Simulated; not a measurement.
# AgBr: what the settings do to the optical spectrum, part 2 of 2

Settings are changed, step by step, from a base run on AgBr. The cell comes from an older database entry, whose edges can differ from later determinations, mostly by under a per cent.

DFT, PBE, plane-wave PAW, default files, scalar-relativistic, independent-particle optical response without local fields.

So far, electronic dielectric constant ε∞, mean over x, y and z (by symmetry where fewer were run): step 2 (spectrum) 6.41.

The database entry behind the starting cell differs from later determinations by our own check (about 0.6 % short of the room-temperature cell), so it need not match the best structure at ambient conditions.

## 6. Static response on the run's mesh, 8×8×8

A static field by perturbation theory: the induced potential is included, and the Born charges come with it.

This step: DFT, PBE, plane-wave PAW, default files, scalar-relativistic, static field response by perturbation theory with local fields.

The input, input.yaml:

```yaml
crystal:
  lattice:
    - [0.0, 2.87015, 2.87015]
    - [2.87015, 0.0, 2.87015]
    - [2.87015, 2.87015, 0.0]
  atoms:
    - { symbol: Ag, position: [0.0, 0.0, 0.0] }
    - { symbol: Br, position: [0.5, 0.5, 0.5] }
kpoints:
  mp_grid: { grid: [8, 8, 8] }
scf:
  occupations: { method: fixed }
hamiltonian:
  xc: pbe
  pseudopotentials: { kind: paw }
dielectric:
  field_mesh: kpoints
```

Run with:

```console
$ dft run input.yaml --threads 2 --pin off --max-ram 5120MiB --backend cpu --events-out ev --progress --plain --runs-dir out
```

Numbers of over 12 decimals in the logs are rounded to 6 here.

Output:

```text
[...]
Crystal: 2 atoms, lattice volume = 47.287 Å³
Basis set: ecut = 420 eV, 941 PW (Γ), exchange–correlation on 60×60×60 points (8 copies of the dense FFT grid, shifted against one another)
Bands: 17, of which v1, the nominal top of the filled ones, is band 13 counted from 1 (12 counted from 0)
[...]
k-points: 59 of 512 (irreducible under 8 space group operations, time reversal used)
[...]
SCF 1 converged in 7 iterations: F = -10374.348862 eV  dr2 = 5.98e-12
[...]
DFPT response loops at Γ: preconditioner auto → none (the input reference at scf.mixing.eps_inf says where Resta's filter doesn't serve); β = 0.50; Broyden in place of MSR1
SCF converged after 7 iterations
Free energy (F): -10374.348862 eV
[...]
Fermi energy:    8.207844 eV
[...]
ε∞ (high-frequency dielectric tensor):
[...]
```

The job ended after 8.5 s (2 threads of Arm Neoverse V2, shared host; peak memory 0.39 GiB).

Read-outs, printed or worked out from the files:

| Quantity | Value |
| --- | --- |
| electronic dielectric constant ε∞, mean over x, y and z (by symmetry where fewer were run) | 6.105 |

ε∞ with local fields:

```
6.10 0.00 0.00
0.00 6.10 0.00
0.00 0.00 6.10
```

Diagonal elements. Born, by row:

| atom | Z*xx (e) | Z*yy (e) | Z*zz (e) |
| --- | --- | --- | --- |
| Ag1 | 1.521 | 1.521 | 1.521 |
| Br2 | -1.521 | -1.521 | -1.521 |

Mean Born charges are Ag +1.52 and Br -1.52, against formal valences of +1 and -1. That of Ag exceeds its valence by 52 %, the mark of charge moving along hybridised bonds as the atoms shift.

## 7. Strain, x -2.0 %

Deforming the cell changes overlaps and with them gaps and oscillator strengths.

This step: DFT, PBE, plane-wave PAW, default files, scalar-relativistic, independent-particle optical response without local fields.

The input, input.yaml:

```yaml
crystal:
  lattice:
    - [0.0, 2.87015, 2.87015]
    - [2.812747, 0.0, 2.87015]
    - [2.812747, 2.87015, 0.0]
  atoms:
    - { symbol: Ag, position: [0.0, 0.0, 0.0] }
    - { symbol: Br, position: [0.5, 0.5, 0.5] }
kpoints:
  mp_grid: { grid: [7, 7, 7] }
scf:
  occupations: { method: fixed }
hamiltonian:
  xc: pbe
  pseudopotentials: { kind: paw }
output:
  optics:
    e_range: [0, 40]
    de: 0.05
    sigma: 0.1
    nscf_kmesh: { grid: [9, 9, 9] }
    bands: auto
```

Output:

```text
[...]
Crystal: 2 atoms, lattice volume = 46.341 Å³
Basis set: ecut = 420 eV, 925 PW (Γ)
Bands: 17, of which v1, the nominal top of the filled ones, is band 13 counted from 1 (12 counted from 0)
[...]
k-points: 40 of 343
[...]
SCF 1 converged in 8 iterations: F = -10374.330005 eV  dr2 = 3.09e-13
[...]
SCF converged after 8 iterations
Free energy (F): -10374.330005 eV
[...]
Fermi energy:    8.536619 eV
[...]
(head of the table of spectra)
# eps_inf(xx yy zz) = 6.600353 6.434098 6.434098
# eps_inf_bands = all
# eps_inf_summed_bands(xx yy zz) = 6.581581 6.415680 6.415680
# eps_inf_completed(xx yy zz) = 6.600353 6.434098 6.434098
# k_sum = mesh_cells
# eps2_relative_error = 0.0027
# eps_inf_relative_error = 0.0037
# f_sum_n_eff(xx yy zz) = 20.194713 20.230785 20.230785 of n_electrons = 26.000000
# f_sum_n_eff_momentum_only(xx yy zz) = 13.796308 13.805945 13.805945
# n_bands = 60
# n_bands_set_by = photon_energy
# valid_up_to_ev = 48.657563
# evaluated_top_ev = 144.400000
# all_electron_strengths = true
# band_completion = completed
# lanczos_steps = 5
# wanted_up_to_ev = 36.166764
# change_inside_cells = 0.0003 (estimated)
```

Wall time 39 s (2 threads); peak memory 0.8 GiB.

Numbers from this step:

* electronic dielectric constant ε∞, mean over x, y and z (by symmetry where fewer were run): 6.490
* absorption onset, first axis (α over 10⁴ cm⁻¹, or the direct gap if that lies higher): 2.657 eV
* main peak of Im epsilon, first axis: 4.541 eV
* photocurrent from vertical transitions in a film 500 nm thick on a perfect mirror (two passes), AM1.5G, no front reflection, all carriers collected: 4.373 mA/cm²
* least direct gap on the mesh: 2.657 eV
* spectra valid up to: 48.66 eV
* program's estimate of the k-sum error in Im epsilon: 0.27 %
* electrons in the f-sum: 20.19

The atoms keep their fractional positions in the strained cell; they aren't relaxed.

ε∞ goes from 6.41 to 6.49, the least direct gap goes from 2.61 to 2.66 eV, the onset goes from 2.61 to 2.66 eV and the main peak goes from 4.49 to 4.54 eV, at 2.1 times the base run's time.

## 8. The ladder

Missteps, static runs and runs along another axis are left out of this table.

Times are for 2 threads of Arm Neoverse V2, shared host. The runs compared:

| no. | run | electronic dielectric constant ε∞, mean over x, y and z (by symmetry where fewer were run) | least direct gap on the mesh (eV) | time | memory (GiB) |
| --- | --- | --- | --- | --- | --- |
| 1 | spectrum | 6.407 | 2.607 | 19 s | 0.62 |
| 2 | all-electron LAPW (k not converged) | 6.369 | 2.608 | 37 s | 0.38 |
| 3 | line shape, Methfessel-Paxton | 6.406 | 2.607 | 21 s | 0.59 |
| 4 | functional LDA | 6.939 | 2.309 | 19 s | 0.62 |
| 5 | strain, x -2.0 % | 6.490 | 2.657 | 39 s | 0.8 |

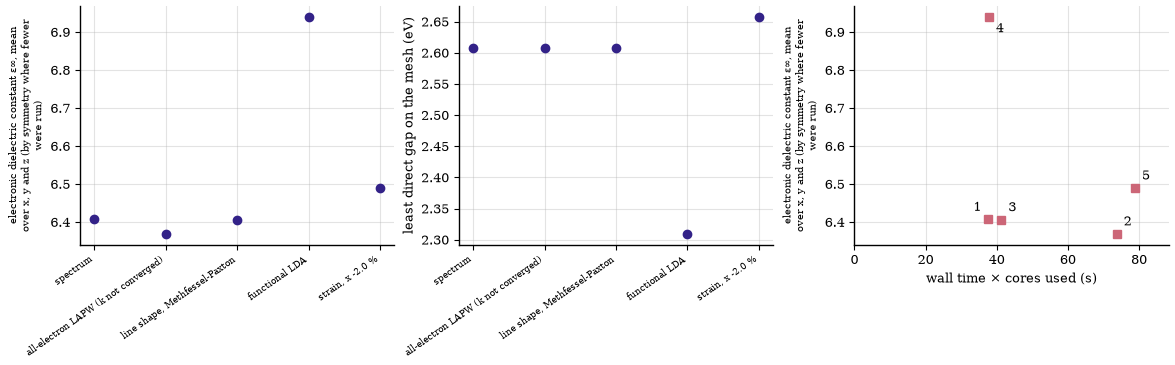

The series as plots; the last panel sets the first result against cost, with the runs numbered as in the table.

## 9. Outcome

| Quantity | Value |
| --- | --- |
| electronic dielectric constant ε∞, mean over x, y and z (by symmetry where fewer were run) (independent particles) | 6.41 |
| absorption onset, first axis (α over 10⁴ cm⁻¹, or the direct gap if that lies higher) | 2.61 eV |
| main peak of Im epsilon, first axis | 4.49 eV |
| photocurrent from vertical transitions in a film 500 nm thick on a perfect mirror (two passes), AM1.5G, no front reflection, all carriers collected | 4.93 mA/cm² |
| electronic dielectric constant ε∞, mean over x, y and z (by symmetry where fewer were run) (static response on the run's mesh, 8×8×8) | 6.10 |

What this shows: ε∞ moves most in “functional LDA” (+8 %) and “strain, x -2.0 %” (+1 %). It changes by under 1 % in “all-electron LAPW” and “line shape, Methfessel-Paxton”. Lines 0.1 eV wide carry a tail of absorption under the direct gap, past the threshold already at 2.54 eV. With local fields and the functional's kernel the static response is 6.10 against 6.41 for independent particles (-5 %). Across the runs of step 8 the electronic dielectric constant ε∞, mean over x, y and z (by symmetry where fewer were run) runs from 6.37 (all-electron LAPW (k not converged)) to 6.94 (functional LDA), while the wall time spans a factor of 2.1. In the base spectrum excitons and phonon-assisted transitions are missing, and so are local fields; PBE gaps are as a rule too small, which pulls the onset down and ε∞ up. In the base run ε includes the program's bounded estimate of what the bands above those summed add.

[Logs are printed without paths, hosts, clocks, repeated set-up lines and the standing remarks that a program may print on its own settings, such as how far it seeks lower states.]

[Hosts, paths, dates, database ids (printed as entryN), source tags and the programs' standing remarks are cut or masked in the printed files.]
